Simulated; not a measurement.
Geometry relaxation of Si4H2O9 (part 1 of 2)

- system: Si4H2O9
- method: RKS PBE-D4/def2-SVP

The geometry: GFN2-xTB start. Figures and captions count atoms from 1; the log counts them from 0 in places.

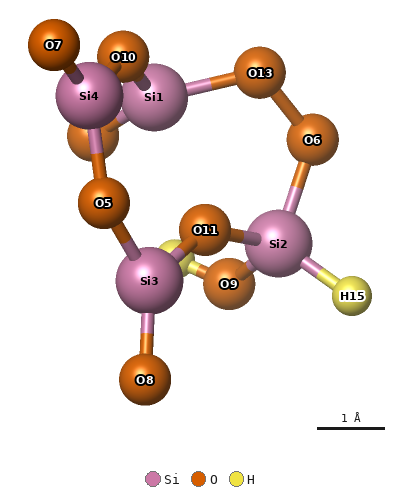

*The input geometry (ball-and-stick view, seen at a tilt; atoms are numbered from 1 in the order of the input).*

Bond lengths as drawn: H–O 0.96 Å, H–Si 1.43 Å, O–O 1.40 Å and O–Si 1.50 to 1.66 Å.

## Results in brief

- outcome: converged
- total energy: −49915.7604 eV
- mean-field energy: −49915.0088 eV
- dispersion energy: −0.7517 eV
- HOMO: −7.07 eV
- LUMO: −3.92 eV
- largest force (length of the vector) at the end: 0.027 eV/Å
- dipole moment: 2.22 D
- hardware: 6 threads of Intel Xeon @ 2.50GHz, 180 GiB of memory available, shared host
- wall time: 65 s (CPU time 4.3 min)
- peak memory: 0.38 GiB

## Input file
```yaml
crystal:
  periodic: [false, false, false]
  atoms:
    - {symbol: Si, position_ang: [1.129170, -0.215770, -1.051010]}
    - {symbol: Si, position_ang: [0.703680, -0.489730, 1.823110]}
    - {symbol: Si, position_ang: [-1.902250, 0.263440, 0.284760]}
    - {symbol: Si, position_ang: [-0.912320, 1.573030, -2.300560]}
    - {symbol: O, position_ang: [-1.895680, 1.046480, -1.117680]}
    - {symbol: O, position_ang: [2.108710, 0.179620, 1.269620]}
    - {symbol: O, position_ang: [-1.298420, 2.527410, -3.386410]}
    - {symbol: O, position_ang: [-3.069100, -0.148510, 1.128650]}
    - {symbol: O, position_ang: [0.703110, -2.084430, 1.864750]}
    - {symbol: O, position_ang: [0.526080, 0.912500, -2.036810]}
    - {symbol: O, position_ang: [-0.346500, 0.029250, 0.642050]}
    - {symbol: O, position_ang: [0.946320, -1.707110, -1.203890]}
    - {symbol: O, position_ang: [2.126140, 0.614010, -0.064140]}
    - {symbol: H, position_ang: [0.808740, -2.624330, 1.074690]}
    - {symbol: H, position_ang: [0.372340, 0.124140, 3.072870]}
basis:
  gaussian: {orbitals: def2-SVP}
hamiltonian: {xc: pbe, dispersion: d4}
scf: {lower_state_search: "off"}
output: {orbitals: {seedname: orbitals}}
relax: {f_tol: 0.03, max_steps: 70}
```

Command:
```bash
dft run in.yaml --threads 6 --pin off --events-out ev --progress --plain --max-ram 7833MiB
```

## Log
```
Functional definition: PBE
  name "PBE"
  cite "Perdew, Burke & Ernzerhof, Phys. Rev. Lett. 77, 3865 (1996) doi:10.1103/PhysRevLett.77.3865"
  parent pbe
  parameter kappa = 0.804
  parameter beta = 0.06672455060314922
  exchange = pbe_x(kappa = kappa, mu = beta*pi^2/3)
  correlation = pbe_c(beta = beta)
these checks for a lower state are left out or cut short: stability, starts, cluster_reference, orbital_swaps, neighbouring_geometries, increment
2187 factors; their error is unknown
mean field evaluation 1: about -49873.3070 eV, gradient 1.5e2 eV
mean field evaluation 2: about -49558.7866 eV, gradient 3.7e2 eV
mean field evaluation 4: about -49913.1367 eV, gradient 2.6e1 eV
mean field evaluation 8: about -49914.3049 eV, gradient 1.7e0 eV
mean field evaluation 16: about -49914.1563 eV, gradient 1.1e-2 eV
mean field -49914.15632020 eV, -1834.3114117371 hartree, gradient 2.4e-6 eV, S^2 0.000000; 0 other end points of the search recorded, 0 dependent functions left out
the calculation of the forces begins
reference -49914.15636138 eV, -1834.3114132504 hartree; 65, 65 occupied and 143, 143 virtual orbitals, 2187 factors
relax step   1: F+E_penalty+E_count = -49914.94221636 eV  Δ(F+E_penalty+E_count) = +0.000e0 eV  max|allowed force component| = 2.054e0 eV/Å  Δτ_max = 0.0000 Å  (24 SCF iters, accepted)
these checks for a lower state are left out or cut short: stability, starts, cluster_reference, orbital_swaps, neighbouring_geometries, increment
2187 factors; their error is unknown
mean field evaluation 32: about -49914.6150 eV, gradient 2.9e-4 eV
mean field -49914.61499176 eV, -1834.3282676061 hartree, gradient 2.1e-6 eV, S^2 0.000000; 0 other end points of the search recorded, 0 dependent functions left out
[... from here on the field's lines of each further geometry are left out, up to the last ...]
relax step   2: F+E_penalty+E_count = -49915.39748343 eV  Δ(F+E_penalty+E_count) = -4.553e-1 eV  max|allowed force component| = 9.872e-1 eV/Å  Δτ_max = 0.1193 Å  (22 SCF iters, accepted)
relax step   3: F+E_penalty+E_count = -49915.63765287 eV  Δ(F+E_penalty+E_count) = -2.402e-1 eV  max|allowed force component| = 4.886e-1 eV/Å  Δτ_max = 0.1914 Å  (29 SCF iters, accepted)
relax step   4: F+E_penalty+E_count = -49915.68884991 eV  Δ(F+E_penalty+E_count) = -5.120e-2 eV  max|allowed force component| = 4.891e-1 eV/Å  Δτ_max = 0.1295 Å  (22 SCF iters, accepted)
relax step   5: F+E_penalty+E_count = -49915.71913626 eV  Δ(F+E_penalty+E_count) = -3.029e-2 eV  max|allowed force component| = 2.159e-1 eV/Å  Δτ_max = 0.0858 Å  (22 SCF iters, accepted)
relax step   6: F+E_penalty+E_count = -49915.73865374 eV  Δ(F+E_penalty+E_count) = -1.952e-2 eV  max|allowed force component| = 1.946e-1 eV/Å  Δτ_max = 0.0654 Å  (23 SCF iters, accepted)
relax step   7: F+E_penalty+E_count = -49915.74890360 eV  Δ(F+E_penalty+E_count) = -1.025e-2 eV  max|allowed force component| = 1.762e-1 eV/Å  Δτ_max = 0.0498 Å  (22 SCF iters, accepted)
relax step   8: F+E_penalty+E_count = -49915.75452321 eV  Δ(F+E_penalty+E_count) = -5.620e-3 eV  max|allowed force component| = 8.221e-2 eV/Å  Δτ_max = 0.0362 Å  (22 SCF iters, accepted)
relax step   9: F+E_penalty+E_count = -49915.75743567 eV  Δ(F+E_penalty+E_count) = -2.912e-3 eV  max|allowed force component| = 2.018e-1 eV/Å  Δτ_max = 0.0456 Å  (22 SCF iters, accepted)
relax step  10: F+E_penalty+E_count = -49915.75750804 eV  Δ(F+E_penalty+E_count) = -7.237e-5 eV  max|allowed force component| = 1.704e-1 eV/Å  Δτ_max = 0.0325 Å  (22 SCF iters, accepted)
relax step  11: F+E_penalty+E_count = -49915.75853699 eV  Δ(F+E_penalty+E_count) = -1.029e-3 eV  max|allowed force component| = 2.260e-1 eV/Å  Δτ_max = 0.0258 Å  (23 SCF iters, accepted)
the calculation of the forces begins
reference -49915.00828144 eV, -1834.3427207350 hartree; 65, 65 occupied and 143, 143 virtual orbitals, 2187 factors
relax step  12: F+E_penalty+E_count = -49915.76008765 eV  Δ(F+E_penalty+E_count) = -1.551e-3 eV  max|allowed force component| = 5.742e-2 eV/Å  Δτ_max = 0.0139 Å  (24 SCF iters, accepted)
these checks for a lower state are left out or cut short: stability, starts, cluster_reference, orbital_swaps, neighbouring_geometries, increment
2187 factors; their error is unknown
mean field -49915.00871611 eV, -1834.3427367090 hartree, gradient 1.7e-6 eV, S^2 0.000000; 0 other end points of the search recorded, 0 dependent functions left out
the calculation of the forces begins
reference -49915.00875811 eV, -1834.3427382523 hartree; 65, 65 occupied and 143, 143 virtual orbitals, 2187 factors
relax step  13: F+E_penalty+E_count = -49915.76037979 eV  Δ(F+E_penalty+E_count) = -2.921e-4 eV  max|allowed force component| = 2.520e-2 eV/Å  Δτ_max = 0.0090 Å  (24 SCF iters, accepted)
```

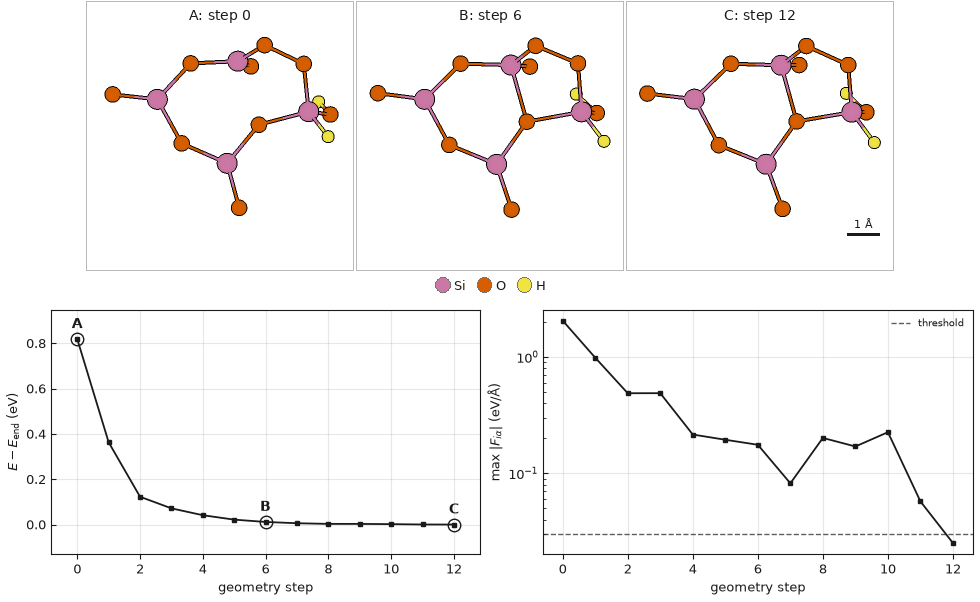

*Frames of the relaxation (ball-and-stick view, seen on its broad side) above the curves, on which the letters mark them (the first geometry is step 0 here and step 1 in the log).*

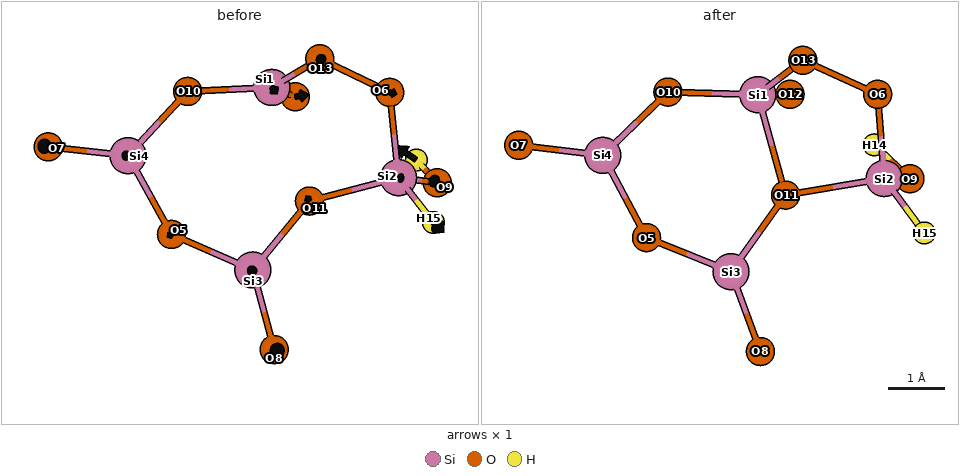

*Before (left) and after (right) the relaxation, at one scale (ball-and-stick view, seen on its broad side). The black arrows give the displacements, at true length.*

Over 12 geometry steps the energy falls by 0.818 eV. Largest force component: 2.1 eV/Å at the start, 0.025 eV/Å at the end. The largest move after the best rigid fit is that of H14, 0.49 Å. Largest moves by element: H 0.49 Å, O 0.48 Å, Si 0.21 Å. Among the contacts that change: Si1–O11 2.259 → 1.970 Å, Si2–O11 1.663 → 1.802 Å, Si3–O11 1.613 → 1.692 Å, O6–O13 1.403 → 1.479 Å. Among the angles that change: Si2–O9–H14 122.6° → 106.5°, Si2–O11–Si3 144.2° → 135.0°, Si1–O13–O6 114.2° → 106.6°. (Atoms are counted from 1 in the order of the input.)

```
Total energy: -49915.76042178 eV, -1834.3703613830 hartree
Atom 0 at     1.072343    -0.157658    -0.861530 Å, force     0.003885     0.000735     0.002059 eV/Å
Atom 1 at     0.714520    -0.640661     1.865937 Å, force    -0.000008     0.013008     0.006357 eV/Å
Atom 2 at    -1.917246     0.443289     0.343661 Å, force    -0.004573    -0.004897     0.018798 eV/Å
Atom 3 at    -0.968039     1.471068    -2.441754 Å, force    -0.014262     0.011851    -0.006050 eV/Å
Atom 4 at    -1.989454     1.051725    -1.178450 Å, force     0.004780     0.000067    -0.001449 eV/Å
Atom 5 at     2.144662     0.190426     1.431555 Å, force     0.006067     0.000837    -0.011474 eV/Å
Atom 6 at    -1.393640     2.270777    -3.679305 Å, force     0.003475    -0.009209     0.004143 eV/Å
Atom 7 at    -2.991105     0.218931     1.415170 Å, force     0.014017     0.009609    -0.015964 eV/Å
Atom 8 at     0.683071    -2.251822     1.629646 Å, force     0.006648    -0.007340    -0.025199 eV/Å
Atom 9 at     0.512417     0.873759    -2.043213 Å, force     0.005449     0.002885     0.004922 eV/Å
Atom 10 at    -0.274334     0.098019     0.553509 Å, force    -0.016308    -0.013140    -0.002382 eV/Å
Atom 11 at     1.113782    -1.710064    -0.961027 Å, force    -0.000903    -0.003251     0.004542 eV/Å
Atom 12 at     2.149706     0.773444     0.072468 Å, force    -0.001918    -0.002462     0.006197 eV/Å
Atom 13 at     0.903977    -2.403958     0.651381 Å, force    -0.001579     0.002168     0.015373 eV/Å
Atom 14 at     0.239360    -0.227276     3.201952 Å, force    -0.004771    -0.000861     0.000128 eV/Å
Dipole moment:     0.005978     0.136938     0.442032 e Å
Checks for a lower state left out: stability, starts, cluster_reference, orbital_swaps, neighbouring_geometries, increment
```

## Trajectory as extended XYZ (Å, eV, eV/Å), 13 frames, from step=1 to step=13
```
15
Properties=species:S:1:pos:R:3:forces:R:3 step=1 energy=-49914.94222
Si    1.1292   -0.2158   -1.0510   -0.3086  -0.1532  -0.1681
Si    0.7037   -0.4897    1.8231   -0.0991  -0.3891   0.9468
Si   -1.9022    0.2634    0.2848   -0.3350   0.1313  -0.2547
Si   -0.9123    1.5730   -2.3006   -0.1456  -0.0895   0.2342
O    -1.8957    1.0465   -1.1177   -0.6887   0.1819  -0.3204
O     2.1087    0.1796    1.2696    1.5177   0.1914   0.9219
O    -1.2984    2.5274   -3.3864   -0.6030   1.4550  -1.6998
O    -3.0691   -0.1485    1.1286   -1.7499  -0.6047   1.2530
O     0.7031   -2.0844    1.8647   -0.1951  -1.1452   1.0505
O     0.5261    0.9125   -2.0368    0.8541   0.3506  -0.6960
O    -0.3465    0.0293    0.6421    0.7800   0.5796  -1.0309
O     0.9463   -1.7071   -1.2039   -0.1540  -2.0544  -0.0835
O     2.1261    0.6140   -0.0641    1.1566   1.5570  -0.3701
H     0.8087   -2.6243    1.0747    0.1470  -0.2098  -0.7633
H     0.3723    0.1241    3.0729   -0.1762   0.1992   0.9804
15
Properties=species:S:1:pos:R:3:forces:R:3 step=2 energy=-49915.39748
Si    1.1375   -0.2156   -1.0471   -0.4192  -0.2184   0.0227
Si    0.7124   -0.5110    1.8504   -0.1528  -0.2096   0.6341
Si   -1.9247    0.3085    0.3005   -0.2999  -0.0562  -0.0512
Si   -0.9277    1.5784   -2.3462   -0.1120   0.0517   0.0044
O    -1.9163    1.0671   -1.1366   -0.3483   0.0972  -0.1260
O     2.1329    0.1881    1.3010    0.8982   0.0992   0.4441
O    -1.3237    2.5127   -3.4729   -0.2650   0.6266  -0.7662
O    -3.1079   -0.1101    1.1520   -0.8247  -0.2317   0.5941
O     0.7122   -2.1222    1.8459   -0.1422  -0.8320   0.5536
O     0.5248    0.9049   -2.0694    0.5097   0.1566  -0.3772
O    -0.3457    0.0580    0.6575    0.4700   0.4176  -0.7140
O     0.9710   -1.7300   -1.1717   -0.0202  -0.9872   0.0335
O     2.1332    0.6518   -0.0507    0.6522   0.9728  -0.1763
H     0.8360   -2.6297    1.0226    0.0820   0.1571  -0.3494
H     0.3859    0.0490    3.1645   -0.0279  -0.0436   0.2739
15
Properties=species:S:1:pos:R:3:forces:R:3 step=3 energy=-49915.63765
Si    1.1254   -0.2106   -0.9867   -0.2815  -0.0700   0.0030
Si    0.7245   -0.5536    1.8694    0.0657  -0.3036   0.3268
Si   -1.9552    0.3817    0.3259   -0.2523  -0.1368   0.0609
Si   -0.9479    1.5580   -2.4148   -0.0656   0.0838  -0.1160
O    -1.9466    1.0975   -1.1599    0.0170  -0.0086   0.0575
O     2.1701    0.2125    1.3537   -0.0186  -0.0809   0.0618
O    -1.3457    2.4445   -3.6076    0.0648  -0.1383   0.2063
O    -3.1518    0.0019    1.2142    0.1466   0.1063  -0.0887
O     0.7259   -2.1845    1.7570   -0.0645  -0.2188   0.1418
O     0.5184    0.8672   -2.0991    0.0882  -0.0759   0.0034
O    -0.3421    0.1114    0.6690    0.1215   0.1583  -0.3204
O     1.0094   -1.7576   -1.0393    0.0986   0.1719   0.0315
O     2.1268    0.7418   -0.0111    0.0646   0.1188  -0.1352
H     0.8884   -2.5946    0.8680   -0.0201   0.4886   0.0692
H     0.4004   -0.1157    3.2611    0.0356  -0.0948  -0.3020
```
